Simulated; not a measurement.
# Bi_Zn (+1) in a 72-atom cell of ZnO (P6_3mc), part 2 of 2

How does the lattice of ZnO (P6_3mc) respond to Bi_Zn at charge +1, and which states lie at the filling edge? The model is a cell of 72 host atoms with 1 Zn taken out and 1 Bi put in.

Plane-wave PAW DFT, r2SCAN; relaxation and single points of a defect supercell at fixed charge in a uniform background.

So far: Set-up; Relaxing the atoms, r2SCAN.

## 3. Levels and charges at this geometry

Level of this step: plane-wave PAW DFT, r2SCAN; single point of a charged defect supercell on the structure relaxed with r2SCAN; PAW set soft_1.

The relaxed structure is kept and the sampling changed to a 2×2×2 shifted mesh. This run also reports how far each state near the gap is spread.

The sampling is now a 2×2×2 shifted mesh.

Contents of qp1.point/input.yaml:

```yaml
crystal:
  checkpoint: "../qp1.relax.run"
  host: checkpoint
total_charge: 1
basis:
  ecutwfc: 500
  xc_grid: 2
hamiltonian:
  xc: r2scan
  pseudopotentials: { kind: paw, paw: { folder: soft_1 } }
kpoints:
  mp_grid: { grid: [2, 2, 2], shift: [0.5, 0.5, 0.5] }
scf:
  occupations: { method: fermi_dirac, width: 0.01 }
  max_iter: 60
output:
  forces: true
  eigenvalues: true
  charged_corrections:
    epsilon: [5.3, 5.3, 5.34]
    static_epsilon: [10.07, 10.07, 10.93]
    defect_position: [0.444444, 0.555556, 0.500209]
  eigenstates: { localisation: true }
  populations: true
  band_densities: [{ bands: [v1, v1] }, { bands: [c1, c1] }]
  write_density: true
  write_potential: true
  volumetric_format: npy
  elf: true
checkpoint:
  read: "../qp1.relax.run"
  write: "../qp1.point.run"
  compress: false
  write_wavefunctions: false
  write_every: 100000
```

On the command line:

```console
dft run input.yaml --threads 4 --pin off --max-ram 15073MiB --backend cpu --events-out ev --progress --plain --runs-dir out
```

Numbers of over 12 decimals in the logs are rounded to 6 here.

The log of the run:

```text
[...]
crystal.checkpoint: the structure is that of <dir>, a `relax` run, at its step 7: its result, under r2scan at a charge of 1 e; 72 atoms read, 0 with a starting moment; crystal.structure_sha256 for this input is
[...]
Crystal: 72 atoms, lattice volume = 850.248 Å³
Basis set: ecut = 500 eV, 21561 PW (Γ), exchange–correlation on 144×144×160 points (8 copies of the dense FFT grid, shifted against one another)
Bands: 397, of which v1, the nominal top of the filled ones, is band 325 counted from 1 (324 counted from 0)
Symmetry: 1 space group operations
[...]
k-points: 4 of 8 (time reversal used)
[...]
Stability of the state it starts from, as read at its close in the unpolarized treatment: not read negative (Ritz values of 1 − χ₀K, real part plus size of imaginary part, from 1.0 to 1.2, by its mixing steps under no symmetry)
[...]
SCF iter   8: F=-149311.521068 eV  HF=-149311.521068 eV  |F-HF|=1.78e-9  |Δ(HF+E_count)|=   8.06e-9  Δρ=1.15e-6  dr2=1.19e-8  dr2_τ=6.23e-10  ethr=1.54e-11  ⟨swp⟩=8.0  Hψ=9242  notcnv=0
SCF 1 converged in 8 iterations: F = -149311.521068 eV  dr2 = 1.19e-8
[...]
SCF converged after 8 iterations
Free energy (F): -149311.521068 eV
[...]
Internal energy: -149311.521068 eV  (E = F + TS)
E sigma→0 (E₀):  -149311.521068 eV
Fermi energy:    8.376616 eV
[...]
--- Forces (eV/Å), atoms counted from 1 ---
  atom   1  Zn    -0.01096931     0.00154656     0.00363553
  atom   2  Zn     0.00849123    -0.00995305     0.00953957
  [... 3 atoms left out ...]
  atom   6  Zn    -0.00736990    -0.02228332     0.00396040
  [... 4 atoms left out ...]
  atom  11  O      0.04652901     0.01234231     0.01971874
  [... 2 atoms left out ...]
  atom  14  Zn    -0.00548771    -0.00361845     0.00452248
  [... 15 atoms left out ...]
  atom  30  Zn     0.01181299    -0.01794344     0.01582915
  [... 4 atoms left out ...]
  atom  35  O     -0.04563865     0.02094920     0.02157909
  atom  36  O     -0.00283090    -0.00362578     0.00153718
  [... 1 atom left out ...]
  atom  38  Bi    -0.00496139     0.00730371    -0.02079796
  [... 1 atom left out ...]
  atom  40  O      0.01680603    -0.00506865    -0.04812696
  [... 2 atoms left out ...]
  atom  43  O      0.01521336    -0.04714288     0.02687965
  [... 26 atoms left out ...]
  atom  70  Zn     0.01548268     0.01538290     0.00322677
  [... 2 atoms left out ...]
  max |Σ_I F_I| component: 2.93e-2 eV/Å
[...]
F Makov-Payne    = n/a  (the rows are of the electrons' constant alone; dft place-levels tells what screens the charge)
[...]
--- Band table (eV) ---
[...]
[... further k-points left out ...]
--- Löwdin populations: 72 sites ---
  site symbol       q [e]
     0     Zn     10.5109
     1     Zn     10.5133
  [... 3 atoms left out ...]
     5     Zn     10.5126
  [... 4 atoms left out ...]
    10      O      7.1392
  [... 2 atoms left out ...]
    13     Zn     10.5124
  [... 15 atoms left out ...]
    29     Zn     10.5125
  [... 4 atoms left out ...]
    34      O      7.1419
    35      O      7.3040
  [... 1 atom left out ...]
    37     Bi     13.6146
  [... 1 atom left out ...]
    39      O      7.1680
  [... 2 atoms left out ...]
    42      O      7.1393
  [... 26 atoms left out ...]
    69     Zn     10.5127
  [... 2 atoms left out ...]
  spilling = 0.009012 (of n_electrons = 650.000000)
--- Band densities, each state counted as filled ---
  window                                       electrons  max residual (eV)  cut levels
  bands: [v1, v1]                               2.000000             1.7e-9           0
  bands: [c1, c1]                               2.000000             1.9e-4           0
```

The job ended after 4.1 min (4 threads of Arm Neoverse V1, shared host; peak memory 7.5 GiB; 16 min of CPU time).

In the SCF lines HF is the Harris–Foulkes energy and dr2 the Hartree energy of the density residual, in eV; the loop may stop once dr2 is under the threshold and the program's other checks hold. Hψ counts applications of the Hamiltonian.

Under r2SCAN at a 2×2×2 shifted mesh the largest force component on this structure is 0.05 eV/Å.

States next to the filling edge at the first k-point, on the run's own zero (eigenstates.tsv). The participation number counts the atoms that a state is spread over, of 72; bands count from 0.

| spin | band | energy (eV) | occupation | participation | largest share on | share |
| --- | --- | --- | --- | --- | --- | --- |
| both | 319 | 6.835 | 2.00 | 47.4 | O63 | 0.04 |
| both | 320 | 6.848 | 2.00 | 52.9 | O15 | 0.04 |
| both | 321 | 6.855 | 2.00 | 53.1 | O44 | 0.04 |
| both | 322 | 6.984 | 2.00 | 56.4 | O56 | 0.03 |
| both | 323 | 7.070 | 2.00 | 52.2 | O55 | 0.03 |
| both | 324 | 7.306 | 2.00 | 9.4 | O40 | 0.17 |
| both | 325 | 9.911 | 0.00 | 66.9 | Bi38 | 0.03 |
| both | 326 | 10.553 | 0.00 | 39.5 | Bi38 | 0.09 |
| both | 327 | 10.647 | 0.00 | 38.6 | Bi38 | 0.10 |
| both | 328 | 11.171 | 0.00 | 55.3 | Zn2 | 0.03 |
| both | 329 | 11.255 | 0.00 | 17.6 | Bi38 | 0.19 |

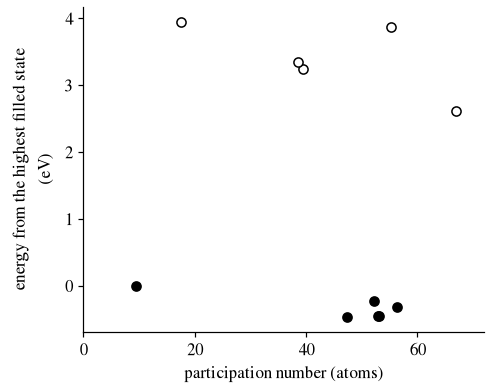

States next to the filling edge at the first k-point: energy against spread. Filled marks are occupied, open marks empty.

Under r2SCAN at the first k-point of a 2×2×2 shifted mesh, the highest filled state is spread over 9 of 72 atoms, and the lowest empty one, 2.61 eV above it, is spread over 67 of 72 atoms.

Valence electrons by atom (Löwdin), nearest atoms first, with the excess over far atoms of the same element, which can also hold differences between inequivalent host sites (the log counts sites from 0):

| atom | distance from the centre (Å) | electrons | excess |
| --- | --- | --- | --- |
| Bi38 | 0.04 | 13.615 | - |
| O11 | 2.17 | 7.139 | -0.174 |
| O43 | 2.18 | 7.139 | -0.174 |
| O35 | 2.18 | 7.142 | -0.171 |
| O40 | 2.30 | 7.168 | -0.145 |
| O36 | 3.18 | 7.304 | -0.009 |
| Zn6 | 3.29 | 10.513 | -0.001 |
| Zn30 | 3.30 | 10.513 | -0.001 |

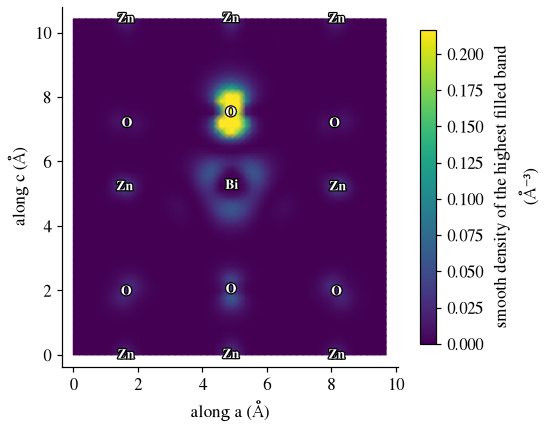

Smooth density of the highest filled band in the ac plane at fractional y = 0.556, through the centre, with atoms of Zn and O and Bi within 0.45 Å of it.

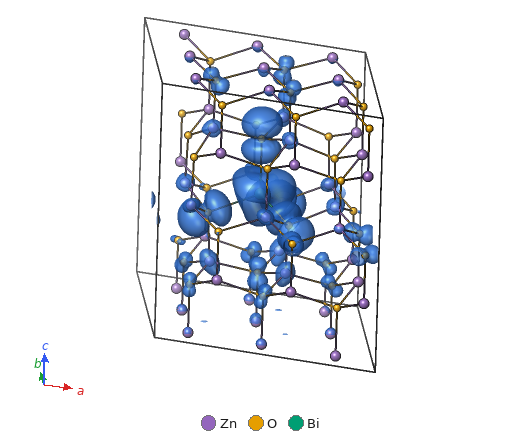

Surface of smooth density of the highest filled band = 0.014 Å⁻³, which holds about 70 % of the integral of its size.

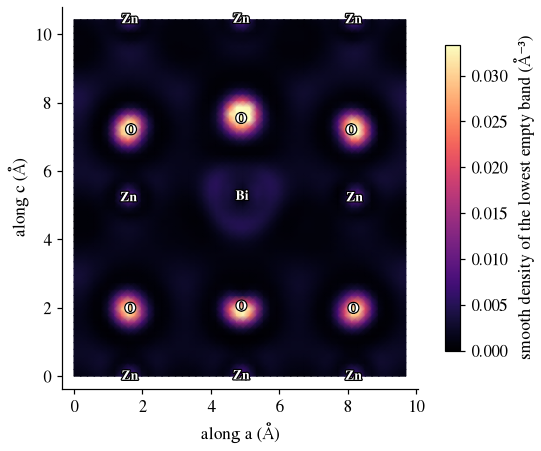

Smooth density of the lowest empty band in the ac plane at fractional y = 0.556, through the centre, with atoms of Zn and O and Bi within 0.45 Å of it.

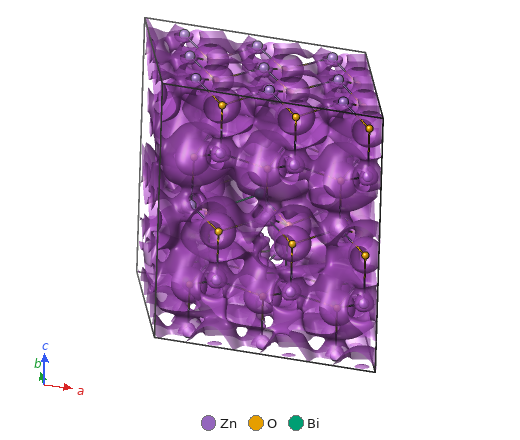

Surface of smooth density of the lowest empty band = 0.002 Å⁻³, which holds about 70 % of the integral of its size.

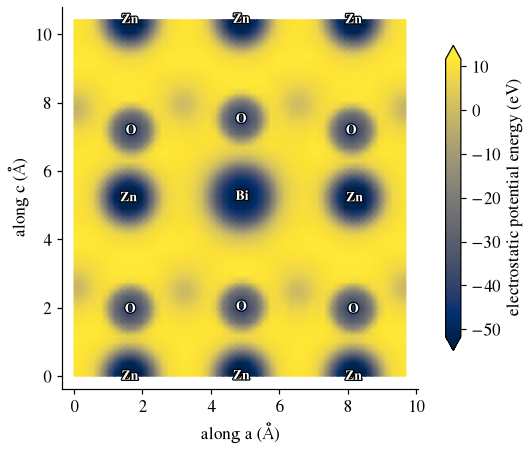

Electrostatic potential energy in the ac plane at fractional y = 0.556, through the centre, with atoms of Zn and O and Bi within 0.45 Å of it. With pseudopotentials it is smooth inside the atoms' cores, unlike the true potential.

## 4. What came out

* charge: +1
* total moment: none, the run has no spin polarisation
* energy gained in the first finished relaxation of this state as set up: 3.30 eV, from the randomly displaced start
* largest displacement from the ideal sites: 0.33 Å
* neighbours of Bi38: O 2.19, O 2.19, O 2.19, O 2.26, O 3.23, Zn 3.30, Zn 3.30, Zn 3.30, Zn 3.30, Zn 3.31, Zn 3.31, Zn 3.31, Zn 3.32, Zn 3.32 Å
* move of Bi38 off its site: 0.05 Å
* highest filled state at the first k-point: spread over 9 of 72 atoms
* lowest empty state at the first k-point: 2.61 eV above it, spread over 67 of 72 atoms

What this shows: At charge +1 the cell relaxes by 3.30 eV from its start (a figure that depends in part on that start) in its first finished relaxation; after the last one (r2SCAN) atoms stand up to 0.33 Å from the ideal sites; at the first k-point the highest filled state is spread over 9 of 72 atoms and the lowest empty one lies 2.61 eV above it. The energy fell by 3.296 eV from the randomly displaced start; against the sites as typed, O40 ends farthest off, by 0.33 Å, once the mean shift is taken out. What this leaves open: r2SCAN makes the gap too small and tends to spread out bound carriers; spin–orbit coupling, which can matter with heavy atoms, is left out.

[Logs are printed without paths, hosts, clocks, repeated set-up lines and the standing remarks that a program may print on its own settings, such as how far it seeks lower states.]

[Hosts, paths, dates, database ids (printed as entryN), source tags and the programs' standing remarks are cut or masked in the printed files.]

[A defect's name tells the site on which it was built; relaxed atoms can leave that site.]

[For some hosts the program warned that the k-mesh of the response run may be too coarse for force constants and the static dielectric constant; such warnings are not shown here.]
